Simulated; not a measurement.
# Relaxation around an O vacancy in BaZrO₃

An O vacancy in BaZrO₃, a crystal with space group Pm3̄m: charge state +2, in a supercell of 39 atoms. The atoms were relaxed with PBE.

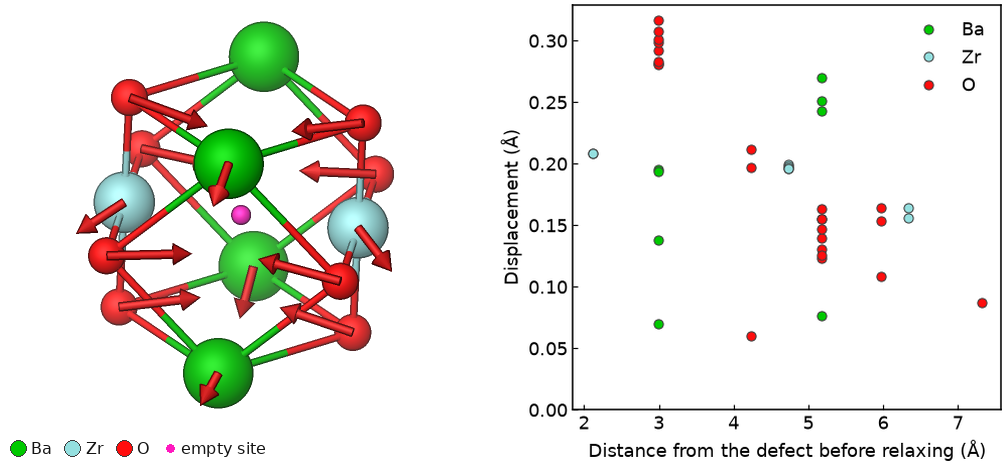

Left: the surroundings of the defect before relaxing, with arrows 5 times as long as the displacements. Right: how far each atom moves.

The nearest neighbours of the empty site are two Zr. Their distance from it grows from 2.11 to 2.27 Å on average. The largest displacement is 0.32 Å; beyond 4.2 Å, half the shortest distance between a defect and its periodic image, no atom moves by more than 0.27 Å.

Run time: 2.4 min on 2 threads of Arm Neoverse N1, shared host (relaxation of atoms, PBE, Ba8Zr8O23, 39 atoms, charge +2, k-mesh 1×1×1, cutoff 420 eV).
